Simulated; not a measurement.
# PF (triplet): one geometry, many settings at distance F1–P2 = 2.968 Å

What do other methods and options give for PF (triplet) at this geometry, and how long do they take?

Computed with an electronic-structure code, Gaussian basis. Level: the settings change from run to run.

21 further runs of the same task are left out: 3 for a known fault of the program, 14 that didn't finish, 4 set aside as unsound or not needed. Runs told in other sessions of the task aren't counted.

## 1. The system

The geometry derives from a PBE0/def2-TZVP stationary point (not a proven minimum). One bond is set to the value named and the two fragments are kept rigid.

2 atoms, charge 0, spin multiplicity 3.

Atoms are counted from 1 here; the program's logs count them from 0.

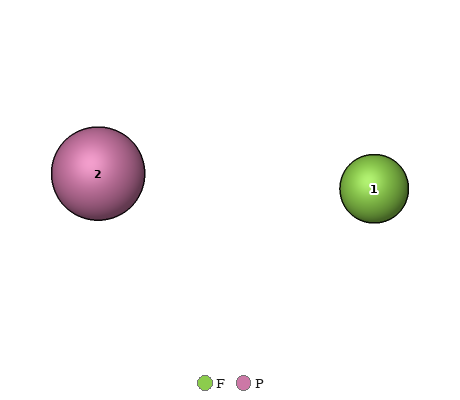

The geometry (fluorine green, phosphorus pink); atoms are numbered from 1 in the order of the file.

## 2. MP2 on ROHF/6-31G

The input, in.yaml:

```yaml
crystal:
  periodic: [false, false, false]
  atoms:
    - {symbol: F, position_ang: [0.000000, 0.000000, 0.000000]}
    - {symbol: P, position_ang: [0.000000, 0.000000, 2.968000]}
basis:
  gaussian: {orbitals: 6-31G}
magnetization: {spin_polarized: false, initial_magnetization: 2}
correlation: {method: mp2, electrons: all}
output: {forces: true}
```

Command:

```sh
> dft run in.yaml --threads 1 --pin off --events-out ev --progress --plain --max-ram 2393MiB
```

Standard output, shortened:

```text
Functional definition: HF
  name "HF"
  cite "Fock, Z. Phys. 61, 126 (1930) doi:10.1007/BF01340294"
  parent pbe
[...]
217 factors; integrals over basis functions are off by at most 3.2e-4 eV
[...]
mean field -11971.88171167 eV, -439.9585380711 hartree, gradient 7.7e-6 eV, S^2 2.000000; 32 other end points of the search recorded, 0 dependent functions left out
[...]
unrestricted determinant -11974.37822804 eV, -440.0502833555 hartree, S^2 2.9710
reference -11971.88171167 eV, -439.9585380711 hartree; 13, 11 occupied and 9, 11 virtual orbitals, 217 factors
second order -2.87670664 eV of doubles, -0.01241108 eV of singles
[...]
Total energy: -11974.77082939 eV, -440.0647111889 hartree
Atom 0 at     0.000000     0.000000     0.000000 Å, force    -0.000000     0.000000     0.136441 eV/Å
Atom 1 at     0.000000     0.000000     2.968000 Å, force    -0.000000     0.000000    -0.136441 eV/Å
Dipole moment:     0.000000    -0.000000    -0.039791 e Å
```

It took 1.1 s on 1 thread of Arm Neoverse V2, shared host.

## 3. HF (ROHF)/6-31G

in.yaml: that of step 2 with these lines changed.

```diff
@@ -8,3 +8,4 @@
 magnetization: {spin_polarized: false, initial_magnetization: 2}
-correlation: {method: mp2, electrons: all}
-output: {forces: true}
+hamiltonian: {xc: hf}
+accuracy: high
+output: {orbitals: {seedname: orbitals}}
```

Same command.

Standard output, shortened:

```text
Functional definition: HF
  name "HF"
  cite "Fock, Z. Phys. 61, 126 (1930) doi:10.1007/BF01340294"
  parent pbe
[...]
367 factors; integrals over basis functions are off by at most 6.7e-9 eV
[...]
mean field -11971.88180709 eV, -439.9585415776 hartree, gradient 3.4e-8 eV, S^2 2.000000; 9 other end points of the search recorded, 0 dependent functions left out
reference -11971.88180709 eV, -439.9585415776 hartree; 13, 11 occupied and 9, 11 virtual orbitals, 367 factors
Total energy: -11971.88180709 eV, -439.9585415776 hartree
```

It took 0.51 s on 1 thread of Arm Neoverse V2, shared host.

## 4. CASSCF(4,6)/6-31G

in.yaml: that of step 3 with these lines changed.

```diff
@@ -8,4 +8,3 @@
 magnetization: {spin_polarized: false, initial_magnetization: 2}
-hamiltonian: {xc: hf}
-accuracy: high
-output: {orbitals: {seedname: orbitals}}
+correlation: {active_space: {window: {electrons: 4, orbitals: 6}}}
+scf: {lower_state_search: full}
```

The command is unchanged.

Standard output, shortened:

```text
Functional definition: HF
  name "HF"
  cite "Fock, Z. Phys. 61, 126 (1930) doi:10.1007/BF01340294"
  parent pbe
[...]
217 factors; integrals over basis functions are off by at most 3.2e-4 eV
[...]
mean field -11971.88171167 eV, -439.9585380711 hartree, gradient 7.7e-6 eV, S^2 2.000000; 40 other end points of the search recorded, 0 dependent functions left out
reference -11971.88171167 eV, -439.9585380711 hartree; 13, 11 occupied and 9, 11 virtual orbitals, 217 factors
state -11974.46010537 eV, -440.0532922920 hartree
Total energy: -11974.46010537 eV, -440.0532922920 hartree
```

It took 4.2 s on 1 thread of Arm Neoverse V2, shared host.

From the report: 225 determinants; active occupations 1.26, 1.00, 1.00, 0.74, 0.00, 0.00.

## 5. CCSD(T)/6-31G*

The input, in.yaml:

```yaml
crystal:
  periodic: [false, false, false]
  atoms:
    - {symbol: F, position_ang: [0.000000, 0.000000, 0.000000]}
    - {symbol: P, position_ang: [0.000000, 0.000000, 2.968000]}
basis:
  gaussian: {orbitals: "6-31G*"}
magnetization: {spin_polarized: false, initial_magnetization: 2}
hamiltonian: {xc: {name: PBE0}}
correlation: {method: ccsd_t, electrons: all}
scf: {lower_state_search: off}
```

The command is unchanged.

Standard output, shortened:

```text
Functional definition: PBE0
  name "PBE0"
  cite "Adamo & Barone, J. Chem. Phys. 110, 6158 (1999) doi:10.1063/1.478522"
  cite "Perdew, Burke & Ernzerhof, Phys. Rev. Lett. 77, 3865 (1996) doi:10.1103/PhysRevLett.77.3865"
  parent pbe
[...]
290 factors; integrals over basis functions are off by at most 1.4e-4 eV
[...]
mean field -11992.55675698 eV, -440.7183319722 hartree, gradient 6.3e-6 eV, S^2 2.000000; 0 other end points of the search recorded, 0 dependent functions left out
reference -11970.51233180 eV, -439.9082142888 hartree; 13, 11 occupied and 21, 23 virtual orbitals, 290 factors
second order -9.02093496 eV of doubles, -0.55510980 eV of singles
cycle   1  -8.24060946 eV  change   -7.2e-1 eV  update   1.1e-1
[...]
cycle  26  -9.84839871 eV  change    3.6e-6 eV  update   4.1e-6
perturbative correction -0.24239135 eV, -0.0089077178 hartree
WARN: these amplitudes may be one of several solutions (largest doubles amplitude 0.19, level shift 7.59 eV)
Total energy: -11980.60312185 eV, -440.2790439837 hartree
Checks for a lower state left out: stability, starts, cluster_reference, orbital_swaps, neighbouring_geometries, increment
```

Run time: 2.2 s. Hardware: 1 thread of Arm Neoverse V2, shared host.

From the report: correlation -10.0908 eV; T1 0.126; largest double amplitude 0.19. The orbitals are Kohn-Sham ones, so correlation energy and T1 don't compare with those on Hartree-Fock orbitals. The report flags that the cluster equations may have other roots.

## 6. MRCISD+Q(4,3)/6-31G

The input, in.yaml:

```yaml
crystal:
  periodic: [false, false, false]
  atoms:
    - {symbol: F, position_ang: [0.000000, 0.000000, 0.000000]}
    - {symbol: P, position_ang: [0.000000, 0.000000, 2.968000]}
basis:
  gaussian: {orbitals: 6-31G, fitting: {mean_field: def2-universal-jkfit}}
magnetization: {spin_polarized: false, initial_magnetization: 2}
correlation: {method: fic_mrcisd_q, electrons: outside_noble_gas, active_space: {window: {electrons: 4, orbitals: 3}}}
accuracy: high
```

The command is unchanged.

Standard output, shortened:

```text
Functional definition: HF
  name "HF"
  cite "Fock, Z. Phys. 61, 126 (1930) doi:10.1007/BF01340294"
  parent pbe
[...]
205 factors; integrals over basis functions are off by at most 3.9e-3 eV
[...]
mean field -11971.88101298 eV, -439.9585123947 hartree, gradient 2.3e-8 eV, S^2 2.000000; 31 other end points of the search recorded, 0 dependent functions left out
reference -11971.88101298 eV, -439.9585123947 hartree; 13, 11 occupied and 9, 11 virtual orbitals, 205 factors
state -11971.88101298 eV, -439.9585123947 hartree
contracted CI cycle   1: correlation 0.00000000 eV, 0.0000000000 hartree, residual 1.75e1 eV
contracted CI cycle   2: correlation -2.97029307 eV, -0.1091562569 hartree, residual 2.47e0 eV
contracted CI cycle   3: correlation -3.07336549 eV, -0.1129440985 hartree, residual 5.99e-1 eV
contracted CI cycle   4: correlation -3.08231873 eV, -0.1132731241 hartree, residual 3.15e-1 eV
contracted CI cycle   5: correlation -3.08914622 eV, -0.1135240297 hartree, residual 3.96e-1 eV
[...]
contracted CI cycle  22: correlation -5.20322135 eV, -0.1912148579 hartree, residual 9.82e-7 eV
contracted CI cycle  23: correlation -5.20322135 eV, -0.1912148579 hartree, residual 4.13e-7 eV
contracted CI cycle  24: correlation -5.20322135 eV, -0.1912148579 hartree, residual 2.34e-7 eV
contracted CI cycle  25: correlation -5.20322135 eV, -0.1912148579 hartree, residual 1.78e-7 eV
contracted CI cycle  26: correlation -5.20322135 eV, -0.1912148579 hartree, residual 9.39e-8 eV
state -11970.90635992 eV, -439.9226945554 hartree; corrected -11977.54651275 eV, -440.1667156709 hartree
state -11970.90635992 eV, -439.9226945554 hartree; corrected -11977.54651275 eV, -440.1667156709 hartree
the orbitals are reached from a further start. From the first start the search ends at -11971.88101298 eV, -439.9585123947 hartree
WARN: 1 active orbitals are nearly empty or full. The corrections depend on them more than the energy does, and are more stable in an active space without them
WARN: the results are in doubt because another end's mean lies 0.975 eV lower, and its corrected mean 2.394 eV higher
Total energy: -11977.54651275 eV, -440.1667156709 hartree
In doubt: another end's mean lies 0.975 eV lower, and its corrected mean 2.394 eV higher
```

It took 2.4 s on 1 thread of Arm Neoverse V2, shared host.

From the report: 4 determinants; active occupations 2.00, 1.00, 1.00. Mind the lines of doubt at the end of the log.

## 7. CCSDT on UHF/6-31G

The input, in.yaml:

```yaml
crystal:
  periodic: [false, false, false]
  atoms:
    - {symbol: F, position_ang: [0.000000, 0.000000, 0.000000]}
    - {symbol: P, position_ang: [0.000000, 0.000000, 2.968000]}
basis:
  gaussian: {orbitals: 6-31G}
magnetization: {spin_polarized: true, initial_magnetization: 2}
correlation: {method: ccsdt, electrons: valence}
output: {forces: true}
```

Same command.

Standard output, shortened:

```text
Functional definition: HF
  name "HF"
  cite "Fock, Z. Phys. 61, 126 (1930) doi:10.1007/BF01340294"
  parent pbe
[...]
368 factors; integrals over basis functions are off by at most 4.5e-8 eV
[...]
mean field -11974.37829760 eV, -440.0502859115 hartree, gradient 4.0e-6 eV, S^2 2.970958; 25 other end points of the search recorded, 0 dependent functions left out
determinant -11974.37829760 eV, -440.0502859115 hartree, with singles and doubles -11977.22838588 eV, -440.1550247241 hartree
determinant -11974.25712586 eV, -440.0458329324 hartree, with singles and doubles -11977.02026994 eV, -440.1473766045 hartree
determinant -11973.13727858 eV, -440.0046793040 hartree, with singles and doubles -11976.67387363 eV, -440.1346467748 hartree
determinant -11972.99125743 eV, -439.9993131256 hartree, with singles and doubles -11976.29899195 eV, -440.1208701273 hartree
[...]
determinant -11974.25712586 eV, -440.0458329324 hartree, with singles and doubles -11977.02077623 eV, -440.1473952102 hartree
determinant -11970.90084493 eV, -439.9224918833 hartree, with singles and doubles -11976.25377255 eV, -440.1192083449 hartree
6 core orbitals not correlated: weight in the atoms' cores, before any rotation towards them, 1.000 or more for the frozen orbitals, at most 0.000 for the correlated occupied ones
reference -11974.37829760 eV, -440.0502859115 hartree; 7, 5 occupied and 9, 11 virtual orbitals, 368 factors
second order -2.52267415 eV of doubles, -0.00000000 eV of singles
cycle   1  -2.71406729 eV  change   -1.9e-1 eV  update   4.4e-2
[...]
cycle  51  -2.95094244 eV  change    4.9e-8 eV  update   3.9e-8
[...]
Total energy: -11977.32924004 eV, -440.1587310461 hartree
Atom 0 at     0.000000     0.000000     0.000000 Å, force    -0.000000     0.000000     0.632282 eV/Å
Atom 1 at     0.000000     0.000000     2.968000 Å, force     0.000000     0.000000    -0.632282 eV/Å
Dipole moment:    -0.000000    -0.000000     0.199240 e Å
```

Run time: 14 s. Hardware: 1 thread of Arm Neoverse V2, shared host.

From the report: ⟨S²⟩ of the determinant 2.971 (pure triplet: 2.00); correlation -2.9509 eV; T1 0.043; largest double amplitude 0.35. The determinant of CCSDT (⟨S²⟩ 2.97) is far from a pure spin state, so its energy mixes those of several spin states; high orders of coupled cluster remove much of that, low ones don't.

## 8. All runs side by side

Where basis and cores are those of an earlier FCI/6-31G run (-11977.3365 eV), and the records show the same count of frozen orbitals and kind of state, the miss against it is given; a blank cell means that this couldn't be shown. † marks a result that the program doubts.

```tsv
level	correlated	functions	energy (eV)	from FCI (meV)	time
MP2 on ROHF/6-31G	all	22	-11974.7708		1.1 s
HF (ROHF)/6-31G		22	-11971.8818	5454.7	0.51 s
CASSCF(4,6)/6-31G		22	-11974.4601	2876.4	4.2 s
CCSD(T)/6-31G* (on PBE0 orbitals) †	all	34	-11980.6031		2.2 s
MRCISD+Q(4,3)/6-31G †	outside noble gas	22	-11977.5465	-210.0	2.4 s
CCSDT on UHF/6-31G	valence	22	-11977.3292	7.3	14 s
```

## 9. Summary of results

| quantity | value |
| --- | --- |
| runs | 6 |
| quickest | HF (ROHF)/6-31G, 0.51 s |
| slowest | CCSDT on UHF/6-31G, 14 s |

**Reading.** Total energies in different bases, with other cores or another treatment of relativity can't be set against each other. CCSDT on UHF/6-31G took 27 times as long as HF (ROHF)/6-31G; the jobs differ in more than the method. Among the correlated runs with a miss given, it spans -210 to +7 meV. Hartree-Fock, CASSCF and CASCI lack dynamic correlation by design.
